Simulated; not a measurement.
# CsPbBr3: biaxial against axial strain

This session takes CsPbBr3 and sets out to map the energy over biaxial and axial strain.

Program: an electronic-structure code. Level of theory: DFT PBE, scalar-relativistic, plane waves, PAW. These are calculated values, not measurements.

### Step 1. The structure to begin with

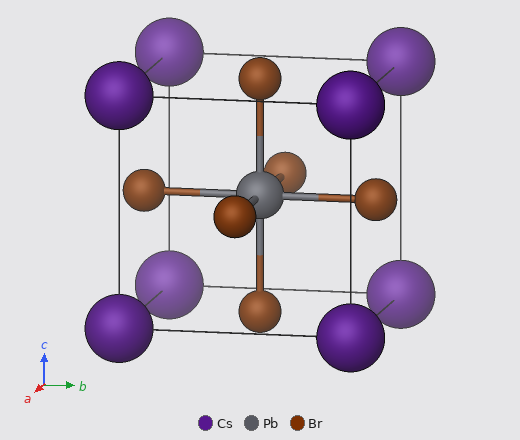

Start, viewed slightly off an axis; caesium purple, lead dark grey, bromine brown. Atoms on the faces are drawn again on the opposite ones.

Structure file:

```cif
data_structure
_symmetry_space_group_name_H-M 'Pm-3m'
_symmetry_Int_Tables_number 221
_cell_length_a 5.8700
_cell_length_b 5.8700
_cell_length_c 5.8700
_cell_angle_alpha 90.000
_cell_angle_beta 90.000
_cell_angle_gamma 90.000
_cell_volume 202.26
loop_
_atom_site_label
_atom_site_type_symbol
_atom_site_symmetry_multiplicity
_atom_site_Wyckoff_symbol
_atom_site_fract_x
_atom_site_fract_y
_atom_site_fract_z
_atom_site_occupancy
Cs1 Cs 1 a 0.00000 0.00000 0.00000 1
Pb1 Pb 1 b 0.50000 0.50000 0.50000 1
Br1 Br 3 c 0.00000 0.50000 0.50000 1
```

The cell is taken as given, not relaxed at this level.

### Step 2. Zero of the scan

Input file input.yaml:

```yaml
crystal:
  lattice:
    - [5.87, 0.0, 0.0]
    - [0.0, 5.87, 0.0]
    - [0.0, 0.0, 5.87]
  atoms:
    - { symbol: Cs, position: [0.0, 0.0, 0.0] }
    - { symbol: Pb, position: [0.5, 0.5, 0.5] }
    - { symbol: Br, position: [0.0, 0.5, 0.5] }
    - { symbol: Br, position: [0.5, 0.0, 0.5] }
    - { symbol: Br, position: [0.5, 0.5, 0.0] }
basis:
  ecutwfc: 420
kpoints:
  mp_grid: { grid: [6, 6, 6] }
hamiltonian:
  xc: pbe
scf:
  occupations: { method: gaussian, width: 0.05 }
output:
  forces: true
  stress: true
  eigenvalues: true
  write_density: true
  write_potential: true
  elf: true
  volumetric_format: npy
```

Command:

```bash
$ dft run input.yaml --threads 1 --pin off --max-ram 2560MiB --backend cpu --events-out ev --progress --plain --runs-dir out
```

Log:

```text
Warning: RAYON_NUM_THREADS=1 ignored (pool sized by the plan → 1); use --threads N
Engine: dft, aarch64-unknown-linux-gnu
Pseudopotentials: kind: paw
Pseudopotential: Cs, paw, valence charge 9, recommended cutoff 420 eV (normal), Cs.paw
Pseudopotential: Pb, paw, valence charge 14, recommended cutoff 420 eV (normal), Pb.paw
Pseudopotential: Br, paw, valence charge 7, recommended cutoff 420 eV (normal), Br.paw
Functional definition: PBE
  parameter kappa = 0.804
  parameter beta = 0.06672455060314922
  exchange = pbe_x(kappa = kappa, mu = beta*pi^2/3)
  correlation = pbe_c(beta = beta)
Crystal: 5 atoms, lattice volume = 202.262 Å³
Basis set: ecut = 420 eV, 3911 PW (Γ), exchange–correlation on 80×80×80 points (8 copies of the dense FFT grid, shifted against one another)
Bands: 27, of which v1, the nominal top of the filled ones, is band 22 counted from 1 (21 counted from 0)
Symmetry: 48 space group operations
Space group: Pm-3m (ITA 221), of the structure as read, at distance tolerance 5.9e-5 Å
k-points: 20 of 216
Non-local potential: Cs, projectors of the file, l = 0: 3, l = 1: 2, l = 2: 2, l = 3: 2
Non-local potential: Pb, projectors of the file, l = 0: 2, l = 1: 2, l = 2: 2, l = 3: 2
Non-local potential: Br, projectors of the file, l = 0: 2, l = 1: 2, l = 2: 2
PAW form: soft (Blöchl's): semilocal exchange-correlation on the pseudo side does not see the compensation charge
PAW one-centre angular grid: Cs, 194 points (default); XC on 64 Gauss nodes
PAW one-centre angular grid: Pb, 590 points (default); XC on 64 Gauss nodes
PAW one-centre angular grid: Br, 110 points (default); XC on 64 Gauss nodes
Initial density: superposition of atomic densities (neutral atoms: chi_scale 0, normalization atom), corrected by the library's trained network
Initial wavefunctions: pseudopotential atomic-orbital guess
Functional: x = pbe(κ = 0.804, μ = 0.2195149727645171), c = pbe(β = 0.06672455060314922)
SCF iter   1: F=—  HF=-25933.215933 eV  |F-HF|=—  |Δ(HF+E_count)|=         —  Δρ=4.33e-4  dr2=4.18e-4  ethr=1.77e-3  ⟨swp⟩=7.8  Hψ=2878  notcnv=0
preconditioner: auto → Resta (q_TF=auto, 2.116 Å⁻¹)  ε∞=2.7  [insulator: Δε(μ)=1.535 eV  Ē_g=12.820 eV  σ=0.050 eV  W_gap=1.00  n_scr=26 (ndim 8)  ℏωp=16.9 eV  f_vac=0.046  D(μ)=0.00/eV (n_scr^D=0)  ε∞_Penn≈2.7]
SCF iter   2: F=—  HF=-25933.215843 eV  |F-HF|=—  |Δ(HF+E_count)|=   9.02e-5  Δρ=2.08e-4  dr2=1.00e-4  ethr=9.49e-7  ⟨swp⟩=3.0  Hψ=1510  notcnv=0  defer=1
SCF iter   3: F=—  HF=-25933.215920 eV  |F-HF|=—  |Δ(HF+E_count)|=   7.70e-5  Δρ=8.91e-5  dr2=1.65e-5  ethr=2.28e-7  ⟨swp⟩=2.0  Hψ=931  notcnv=0  defer=1
SCF iter   4: F=—  HF=-25933.215965 eV  |F-HF|=—  |Δ(HF+E_count)|=   4.54e-5  Δρ=3.71e-5  dr2=3.93e-6  ethr=3.74e-8  ⟨swp⟩=2.5  Hψ=861  notcnv=0  defer=1
SCF iter   5: F=—  HF=-25933.215974 eV  |F-HF|=—  |Δ(HF+E_count)|=   8.43e-6  Δρ=8.74e-6  dr2=2.48e-7  ethr=8.92e-9  ⟨swp⟩=2.0  Hψ=906  notcnv=0  defer=1
SCF iter   6: F=-25933.215974 eV  HF=-25933.215974 eV  |F-HF|=3.57e-9  |Δ(HF+E_count)|=   3.68e-7  Δρ=1.62e-6  dr2=6.90e-9  ethr=2.27e-10  ⟨swp⟩=14.9  Hψ=4624  notcnv=0
SCF 1 converged in 6 iterations: F = -25933.215974 eV  dr2 = 6.90e-9
SCF converged after 6 iterations
Free energy (F): -25933.215974 eV
Harris-Foulkes:  -25933.215974 eV  (|F-HF|=3.57e-9)
Internal energy: -25933.215974 eV  (E = F + TS)
E sigma→0 (E₀):  -25933.215974 eV
Fermi energy:    4.609728 eV
--- Per-component energies (eV) ---
  E_band       = -240.190785
  E_kinetic    = 830.165030
  E_local      = -2659.697339  (includes V_loc(G=0)·N_el)
  E_nonlocal   = 591.201480
  E_hartree    = 977.278912
  E_xc         = -1189.935905
  E_vxc        = -570.968819  (∫ρ·V_xc dr)
  E_paw        = -22209.482529  (= ΣΔE_a)
  E_vpaw       = -385.445250  (= ΣTr[D̂ρ^β])
  E_aug_tail   = 0.000048  (compensation charges beyond the density's cutoff)
  E_ewald      = -2272.745672
  E_smearing   = -0.000000  (= −TS)
  E_closure    = 0.000000  (closes the sum)
  Σ components = -25933.215974   (vs F -25933.215974, Δ=0.00e0)
--- Forces (eV/Å), atoms counted from 1 ---
  atom   1  Cs    -0.00000000     0.00000000     0.00000000
  atom   2  Pb     0.00000000    -0.00000000     0.00000000
  atom   3  Br     0.00000000    -0.00000000     0.00000000
  atom   4  Br     0.00000000    -0.00000000     0.00000000
  atom   5  Br     0.00000000    -0.00000000     0.00000000
  max |Σ_I F_I| component: 1.09e-28 eV/Å
--- Stress (GPa, compression-positive) ---
        1.457129      -0.000000       0.000000
       -0.000000       1.457129       0.000000
       -0.000000       0.000000       1.457129
  P = ⅓ Tr σ = 1.4571 GPa (14.571 kbar)
--- Band table (eV; the first three rows and the last of 20) ---
  k-point 0: bands = ["-17.6533", "-13.0529", "-13.0529", "-12.8890", "-12.8890", "-12.8890", "-10.9997", "-10.2770", "-10.2770", "-4.4510", "-4.4510", "-4.4510", "-3.1287", "-0.5199", "-0.5199", "-0.5199", "1.6508", "1.6508", "1.6508", "1.7703", "1.7703", "1.7703", "6.8292", "7.9162", "7.9162", "8.6726", "8.6726"]
  k-point 1: bands = ["-17.6531", "-13.0528", "-13.0370", "-12.8892", "-12.8892", "-12.8890", "-10.9689", "-10.3367", "-10.2765", "-4.4479", "-4.4478", "-4.4478", "-3.3851", "-0.4976", "-0.4976", "-0.0167", "1.6173", "1.6193", "1.6193", "1.7388", "1.7388", "1.7587", "7.1022", "8.0829", "8.1271", "8.7630", "8.8327"]
  k-point 2: bands = ["-17.6525", "-13.0528", "-13.0048", "-12.8898", "-12.8898", "-12.8890", "-10.8783", "-10.4863", "-10.2756", "-4.4421", "-4.4415", "-4.4415", "-3.7521", "-0.4507", "-0.4507", "0.7857", "1.5466", "1.5466", "1.5527", "1.6851", "1.6851", "1.9691", "7.2837", "7.8327", "8.5268", "8.6242", "9.0096"]
  k-point 19: bands = ["-17.6506", "-12.9492", "-12.9492", "-12.8910", "-12.8910", "-12.8910", "-10.6072", "-10.6072", "-10.6072", "-5.1511", "-4.4854", "-4.4854", "-4.4854", "0.9422", "0.9422", "0.9422", "1.5504", "1.5504", "2.1391", "2.1391", "2.1391", "3.8466", "5.3746", "5.3746", "5.3746", "8.3224", "9.0003"]
```

It took 8.6 s on 1 thread of Arm Neoverse V1, shared host; peak memory 0.43 GiB.

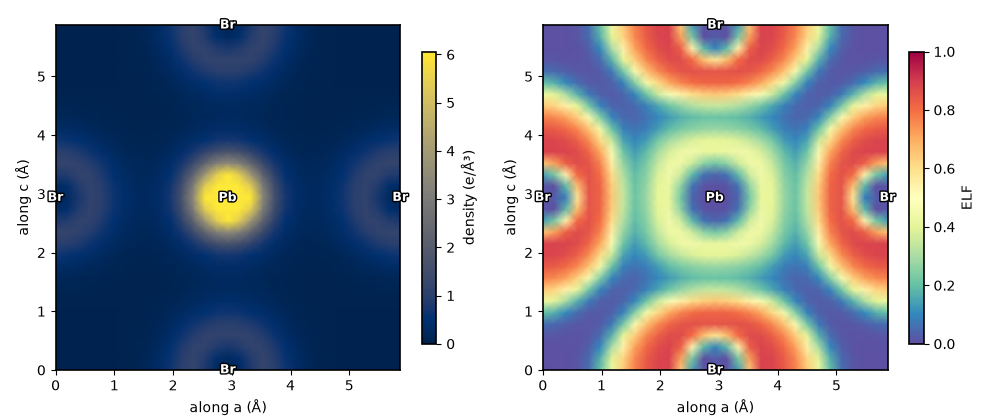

Density (left) and ELF (right) in a lattice plane of the grid's cell (edges 5.87 and 5.87 Å, at 0.500 of the third edge), which holds Pb and Br. Only atoms in the plane are labelled; the density scale stops at 6.06 e/Å³. Both are smooth fields of the valence electrons: close to the nuclei they are not physical.

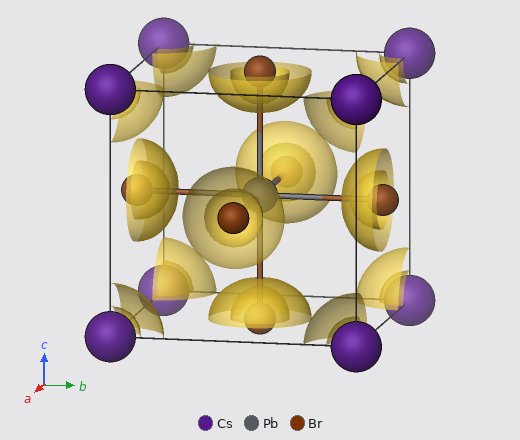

Surface of ELF = 0.83, drawn in one cell.

Outside the cores ELF peaks at 0.89 in the shell around Br, 0.9 Å from Br.

Reference values: F = -25933.2160 eV; pressure 1.46 GPa; largest force 0.000 eV/Å; gap on the mesh 1.53 eV.

### Step 3. Next: biaxial against axial strain

The cell is strained by p along both x and y and by q along z, with fractional coordinates fixed.

### Step 4. Point p = -0.050, q = -0.050

input.yaml: that of step 2 with these lines changed.

```diff
@@ -2,5 +2,5 @@
   lattice:
-    - [5.87, 0.0, 0.0]
-    - [0.0, 5.87, 0.0]
-    - [0.0, 0.0, 5.87]
+    - [5.5765, 0.0, 0.0]
+    - [0.0, 5.5765, 0.0]
+    - [0.0, 0.0, 5.5765]
   atoms:
@@ -23,5 +23 @@
   eigenvalues: true
-  write_density: true
-  write_potential: true
-  elf: true
-  volumetric_format: npy
```

Command:

```bash
$ dft run input.yaml --threads 1 --pin off --max-ram 2560MiB --backend cpu --events-out ev --progress --plain --runs-dir out
```

Log (excerpt; [...] marks lines left out):

```text
Warning: RAYON_NUM_THREADS=1 ignored (pool sized by the plan → 1); use --threads N
[...]
[... 5 set-up lines as earlier in the session ...]
[...]
Crystal: 5 atoms, lattice volume = 173.414 Å³
[...]
  atom   2  Pb     0.00000000     0.00000000     0.00000000
  atom   3  Br     0.00000000    -0.00000000     0.00000000
  atom   4  Br    -0.00000000    -0.00000000     0.00000000
  atom   5  Br    -0.00000000    -0.00000000     0.00000000
[...]
--- Stress (GPa, compression-positive) ---
        6.879644       0.000000      -0.000000
        0.000000       6.879644       0.000000
        0.000000       0.000000       6.879644
  P = ⅓ Tr σ = 6.8796 GPa (68.796 kbar)
--- Band table (eV; the first three rows and the last of 20) ---
[... band rows left out ...]
[...]
```

Wall time 6.3 s (1 thread of Arm Neoverse V1, shared host); peak memory 0.42 GiB.

### Step 5. At p = -0.050, q = 0.000

input.yaml: that of step 4 with these lines changed.

```diff
@@ -4,3 +4,3 @@
     - [0.0, 5.5765, 0.0]
-    - [0.0, 0.0, 5.5765]
+    - [0.0, 0.0, 5.87]
   atoms:
@@ -23 +23,5 @@
   eigenvalues: true
+  write_density: true
+  write_potential: true
+  elf: true
+  volumetric_format: npy
```

Command:

```bash
$ dft run input.yaml --threads 1 --pin off --max-ram 2560MiB --backend cpu --events-out ev --progress --plain --runs-dir out
```

Log (excerpt; [...] marks lines left out):

```text
Warning: RAYON_NUM_THREADS=1 ignored (pool sized by the plan → 1); use --threads N
[...]
[... 5 set-up lines as earlier in the session ...]
[...]
Crystal: 5 atoms, lattice volume = 182.541 Å³
[...]
  atom   2  Pb     0.00000000     0.00000000     0.00000000
  atom   3  Br     0.00000000    -0.00000000     0.00000000
  atom   4  Br    -0.00000000     0.00000000     0.00000000
  atom   5  Br     0.00000000    -0.00000000     0.00000000
[...]
--- Stress (GPa, compression-positive) ---
        6.058449       0.000000       0.000000
        0.000000       6.058449       0.000000
        0.000000       0.000000       2.500862
  P = ⅓ Tr σ = 4.8726 GPa (48.726 kbar)
--- Band table (eV; the first three rows and the last of 40) ---
[... band rows left out ...]
[...]
```

Run time: 16 s. Hardware: 1 thread of Arm Neoverse V1, shared host; peak memory 0.47 GiB.

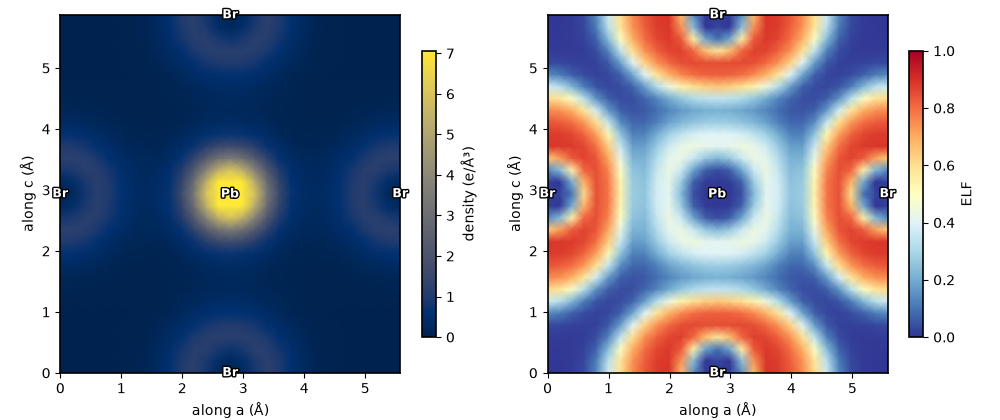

Density (left) and ELF (right) in a lattice plane of the grid's cell (edges 5.58 and 5.87 Å, at 0.500 of the third edge), which holds Pb and Br. Only atoms in the plane are labelled; the density scale stops at 7.06 e/Å³. Both are smooth fields of the valence electrons: close to the nuclei they are not physical.

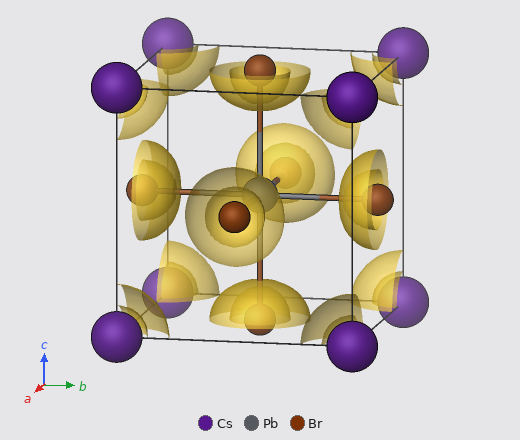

Surface of ELF = 0.84, drawn in one cell.

The highest ELF values outside the cores: 0.90 in the shell around Br, 0.9 Å from Br.

### Step 6. p = -0.050, q = 0.050

input.yaml: that of step 5 with these lines changed.

```diff
@@ -4,3 +4,3 @@
     - [0.0, 5.5765, 0.0]
-    - [0.0, 0.0, 5.87]
+    - [0.0, 0.0, 6.1635]
   atoms:
@@ -23,5 +23 @@
   eigenvalues: true
-  write_density: true
-  write_potential: true
-  elf: true
-  volumetric_format: npy
```

Command:

```bash
$ dft run input.yaml --threads 1 --pin off --max-ram 2560MiB --backend cpu --events-out ev --progress --plain --runs-dir out
```

Log (excerpt; [...] marks lines left out):

```text
[...]
SCF converged after 6 iterations
Free energy (F): -25932.848737 eV
[...]
E sigma→0 (E₀):  -25932.848737 eV
Fermi energy:    5.162321 eV
[...]
--- Forces (eV/Å), atoms counted from 1 ---
  atom   1  Cs    -0.00000000     0.00000000     0.00000000
  atom   2  Pb     0.00000000    -0.00000000    -0.00000000
  atom   3  Br     0.00000000     0.00000000     0.00000000
  atom   4  Br     0.00000000    -0.00000000    -0.00000000
  atom   5  Br    -0.00000000    -0.00000000    -0.00000000
[...]
--- Stress (GPa, compression-positive) ---
        5.375552       0.000000       0.000000
        0.000000       5.375552       0.000000
        0.000000       0.000000      -0.009446
  P = ⅓ Tr σ = 3.5806 GPa (35.806 kbar)
--- Band table (eV; the first three rows and the last of 40) ---
[... band rows left out ...]
[...]
```

It took 11 s on 1 thread of Arm Neoverse V1, shared host; peak memory 0.5 GiB.

### Step 7. p = 0.000, q = -0.050

input.yaml: that of step 6 with these lines changed.

```diff
@@ -2,5 +2,5 @@
   lattice:
-    - [5.5765, 0.0, 0.0]
-    - [0.0, 5.5765, 0.0]
-    - [0.0, 0.0, 6.1635]
+    - [5.87, 0.0, 0.0]
+    - [0.0, 5.87, 0.0]
+    - [0.0, 0.0, 5.5765]
   atoms:
```

Command:

```bash
$ dft run input.yaml --threads 1 --pin off --max-ram 2560MiB --backend cpu --events-out ev --progress --plain --runs-dir out
```

Log (excerpt; [...] marks lines left out):

```text
[...]
SCF converged after 6 iterations
Free energy (F): -25933.013966 eV
[...]
E sigma→0 (E₀):  -25933.013966 eV
Fermi energy:    5.224329 eV
[...]
--- Forces (eV/Å), atoms counted from 1 ---
  atom   1  Cs    -0.00000000    -0.00000000     0.00000000
  atom   2  Pb     0.00000000     0.00000000     0.00000000
  atom   3  Br     0.00000000     0.00000000     0.00000000
  atom   4  Br    -0.00000000     0.00000000     0.00000000
  atom   5  Br     0.00000000    -0.00000000     0.00000000
[...]
--- Stress (GPa, compression-positive) ---
        1.956985       0.000000       0.000000
        0.000000       1.956985       0.000000
        0.000000       0.000000       5.290641
  P = ⅓ Tr σ = 3.0682 GPa (30.682 kbar)
--- Band table (eV; the first three rows and the last of 40) ---
[... band rows left out ...]
[...]
```

Run time: 12 s. Hardware: 1 thread of Arm Neoverse V1, shared host; peak memory 0.48 GiB.

### Step 8. p = 0.000, q = 0.050

input.yaml: that of step 7 with these lines changed.

```diff
@@ -4,3 +4,3 @@
     - [0.0, 5.87, 0.0]
-    - [0.0, 0.0, 5.5765]
+    - [0.0, 0.0, 6.1635]
   atoms:
```

Command:

```bash
$ dft run input.yaml --threads 1 --pin off --max-ram 2560MiB --backend cpu --events-out ev --progress --plain --runs-dir out
```

Log (excerpt; [...] marks lines left out):

```text
Warning: RAYON_NUM_THREADS=1 ignored (pool sized by the plan → 1); use --threads N
[...]
[... 5 set-up lines as earlier in the session ...]
[...]
Crystal: 5 atoms, lattice volume = 212.375 Å³
[...]
  atom   2  Pb     0.00000000     0.00000000     0.00000000
  atom   3  Br     0.00000000     0.00000000     0.00000000
  atom   4  Br    -0.00000000    -0.00000000     0.00000000
  atom   5  Br     0.00000000     0.00000000     0.00000000
[...]
--- Stress (GPa, compression-positive) ---
        1.049295       0.000000       0.000000
        0.000000       1.049295       0.000000
        0.000000       0.000000      -0.713100
  P = ⅓ Tr σ = 0.4618 GPa (4.618 kbar)
--- Band table (eV; the first three rows and the last of 40) ---
[... band rows left out ...]
[...]
```

Run time: 12 s. Hardware: 1 thread of Arm Neoverse V1, shared host; peak memory 0.51 GiB.

### Step 9. p = 0.050, q = -0.050

input.yaml: that of step 8 with these lines changed.

```diff
@@ -2,5 +2,5 @@
   lattice:
-    - [5.87, 0.0, 0.0]
-    - [0.0, 5.87, 0.0]
-    - [0.0, 0.0, 6.1635]
+    - [6.1635, 0.0, 0.0]
+    - [0.0, 6.1635, 0.0]
+    - [0.0, 0.0, 5.5765]
   atoms:
@@ -23 +23,5 @@
   eigenvalues: true
+  write_density: true
+  write_potential: true
+  elf: true
+  volumetric_format: npy
```

Command:

```bash
$ dft run input.yaml --threads 1 --pin off --max-ram 2560MiB --backend cpu --events-out ev --progress --plain --runs-dir out
```

Log (excerpt; [...] marks lines left out):

```text
[...]
SCF converged after 6 iterations
Free energy (F): -25933.073135 eV
[...]
E sigma→0 (E₀):  -25933.073135 eV
Fermi energy:    4.034127 eV
[...]
--- Forces (eV/Å), atoms counted from 1 ---
  atom   1  Cs     0.00000000     0.00000000     0.00000000
  atom   2  Pb     0.00000000     0.00000000     0.00000000
  atom   3  Br     0.00000000     0.00000000     0.00000000
  atom   4  Br     0.00000000     0.00000000     0.00000000
  atom   5  Br     0.00000000    -0.00000000     0.00000000
[...]
--- Stress (GPa, compression-positive) ---
       -0.692465       0.000000       0.000000
        0.000000      -0.692465       0.000000
        0.000000       0.000000       4.081961
  P = ⅓ Tr σ = 0.8990 GPa (8.990 kbar)
--- Band table (eV; the first three rows and the last of 40) ---
[... band rows left out ...]
[...]
```

Wall time 18 s (1 thread of Arm Neoverse V1, shared host); peak memory 0.51 GiB.

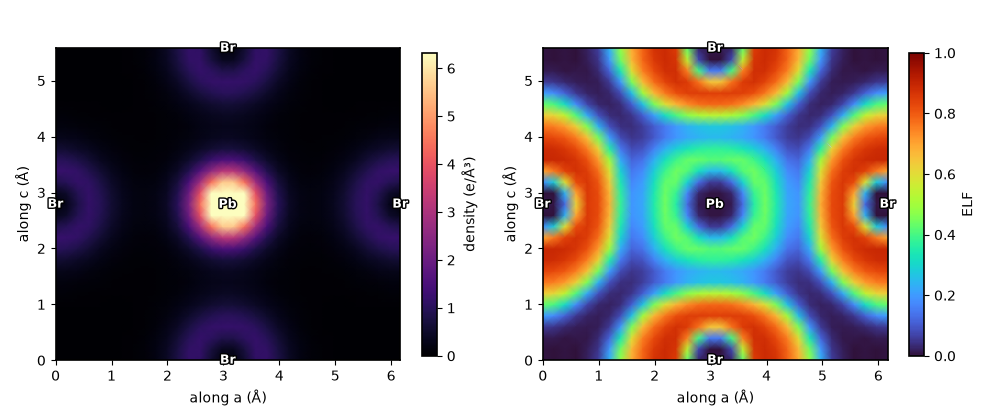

Density (left) and ELF (right) in a lattice plane of the grid's cell (edges 6.16 and 5.58 Å, at 0.500 of the third edge), which holds Pb and Br. Only atoms in the plane are labelled; the density scale stops at 6.32 e/Å³. Both are smooth fields of the valence electrons: close to the nuclei they are not physical.

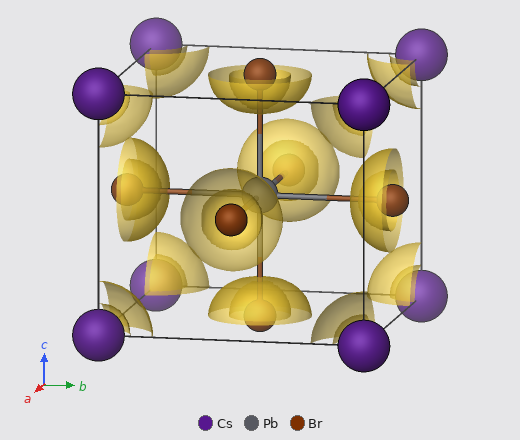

Surface of ELF = 0.84, drawn in one cell.

Maxima of ELF outside the ion cores: 0.90 in the shell around Br, 0.9 Å from Br.

[end of part 1 of 3]
